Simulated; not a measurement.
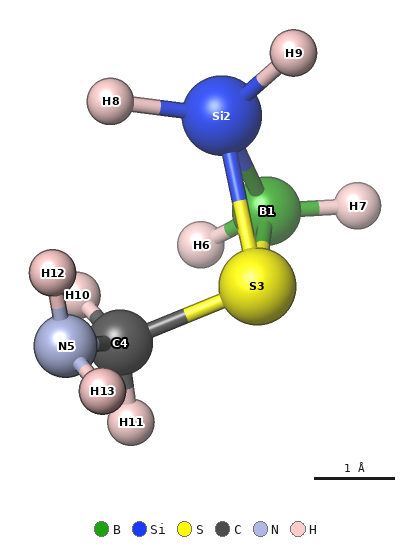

Fig. 1: The structure (ball-and-stick view, seen at a tilt; atoms are numbered from 1 in the order of the input).

**CH8BNSSi (charge +3): single-point calculation**

System: CH8BNSSi, charge +3, multiplicity 2.
Method: UKS RPBE/def2-SVPD.

Some settings of this run were made unusual or wrong on purpose. The geometry comes from this level: PBE0-D4/def2-TZVP. Figures and captions count atoms from 1; the log counts them from 0 in places.

## Input file
```yaml
crystal:
  periodic: [false, false, false]
  atoms:
    - {symbol: B, position_ang: [-0.500163, -0.051985, 1.960962]}
    - {symbol: Si, position_ang: [-0.305786, -1.626836, 0.807539]}
    - {symbol: S, position_ang: [0.965639, 0.187388, 0.610470]}
    - {symbol: C, position_ang: [0.079451, 1.060114, -0.786868]}
    - {symbol: N, position_ang: [0.495914, 0.725275, -2.095825]}
    - {symbol: H, position_ang: [-1.392153, 0.716002, 1.740994]}
    - {symbol: H, position_ang: [-0.016894, -0.126356, 3.052588]}
    - {symbol: H, position_ang: [-0.956549, -1.794234, -0.521194]}
    - {symbol: H, position_ang: [0.587694, -2.784064, 1.063863]}
    - {symbol: H, position_ang: [-0.979707, 0.847867, -0.643005]}
    - {symbol: H, position_ang: [0.250425, 2.117964, -0.585608]}
    - {symbol: H, position_ang: [0.324796, -0.245588, -2.320065]}
    - {symbol: H, position_ang: [1.467834, 0.939652, -2.269154]}
basis:
  gaussian: {orbitals: def2-SVPD}
total_charge: 3
magnetization: {spin_polarized: true, initial_magnetization: 1}
hamiltonian: {xc: {name: RPBE}}
scf: {lower_state_search: off}
output: {forces: true}
```

Run on 4 threads of Intel Xeon @ 2.90GHz, 15 GiB of memory available, shared host.

Command:
```bash
dft run in.yaml --threads 4 --pin off --events-out ev --progress --plain --max-ram 10444MiB
```

## Log
```
Functional definition: RPBE
  name "RPBE"
  cite "Hammer, Hansen & Nørskov, Phys. Rev. B 59, 7413 (1999) doi:10.1103/PhysRevB.59.7413"
  cite "Perdew, Burke & Ernzerhof, Phys. Rev. Lett. 77, 3865 (1996) doi:10.1103/PhysRevLett.77.3865"
  parameter kappa = 0.804
  parameter beta = 0.06672455060314922
  exchange = rpbe_x(kappa = kappa, mu = beta*pi^2/3)
  correlation = pbe_c(beta = beta)
these checks for a lower state are left out or cut short: stability, starts, cluster_reference, orbital_swaps, neighbouring_geometries, increment
1513 factors; their error is unknown
mean field evaluation 1: about -21942.4068 eV, gradient 8.8e1 eV
mean field evaluation 2: about -21214.1633 eV, gradient 2.5e2 eV
mean field evaluation 4: about -21974.5304 eV, gradient 5.3e1 eV
mean field evaluation 8: about -21989.7351 eV, gradient 2.1e1 eV
mean field evaluation 16: about -21993.8973 eV, gradient 1.7e-1 eV
mean field -21993.84950857 eV, -808.2590614732 hartree, gradient 1.9e-6 eV, S^2 0.837707; 0 other end points of the search recorded, 0 dependent functions left out
the calculation of the forces begins
reference -21993.84958398 eV, -808.2590642447 hartree; 27, 26 occupied and 148, 149 virtual orbitals, 1513 factors
Total energy: -21993.84958398 eV, -808.2590642447 hartree
Atom 0 at    -0.500163    -0.051985     1.960962 Å, force     1.322328     5.350366     1.087287 eV/Å
Atom 1 at    -0.305786    -1.626836     0.807539 Å, force     0.524417    -4.920161    -2.662027 eV/Å
Atom 2 at     0.965639     0.187388     0.610470 Å, force    -0.383266     0.403372     0.854762 eV/Å
Atom 3 at     0.079451     1.060114    -0.786868 Å, force    -0.343312     1.161986    -0.465281 eV/Å
Atom 4 at     0.495914     0.725275    -2.095825 Å, force     0.939775    -1.221743     2.102543 eV/Å
Atom 5 at    -1.392153     0.716002     1.740994 Å, force    -1.316172    -0.370635    -0.483778 eV/Å
Atom 6 at    -0.016894    -0.126356     3.052588 Å, force     0.496601    -1.471024     1.113960 eV/Å
Atom 7 at    -0.956549    -1.794234    -0.521194 Å, force    -0.797820     0.290321     0.063698 eV/Å
Atom 8 at     0.587694    -2.784064     1.063863 Å, force     0.065941    -0.532330     1.106770 eV/Å
Atom 9 at    -0.979707     0.847867    -0.643005 Å, force    -0.968842    -0.044610     0.115896 eV/Å
Atom 10 at     0.250425     2.117964    -0.585608 Å, force     0.141877     1.090860     0.219200 eV/Å
Atom 11 at     0.324796    -0.245588    -2.320065 Å, force    -0.895936    -0.917213    -1.619257 eV/Å
Atom 12 at     1.467834     0.939652    -2.269154 Å, force     1.214409     1.180811    -1.433773 eV/Å
Dipole moment:    -0.247324    -0.150603    -0.317003 e Å
Checks for a lower state left out: stability, starts, cluster_reference, orbital_swaps, neighbouring_geometries, increment
```

## What the run reported

- outcome: converged
- total energy: −21993.8496 eV
- ⟨S²⟩: 0.838
- largest force (length of the vector): 5.619 eV/Å
- wall time: 3.4 s (CPU time 12 s)
- peak memory: 0.57 GiB

A setting was made wrong on purpose: charge. The program still converged, but the numbers can't be taken as results for the intended system. ⟨S²⟩ is 0.84 against 0.75 for a pure state: the solution is spin-contaminated.
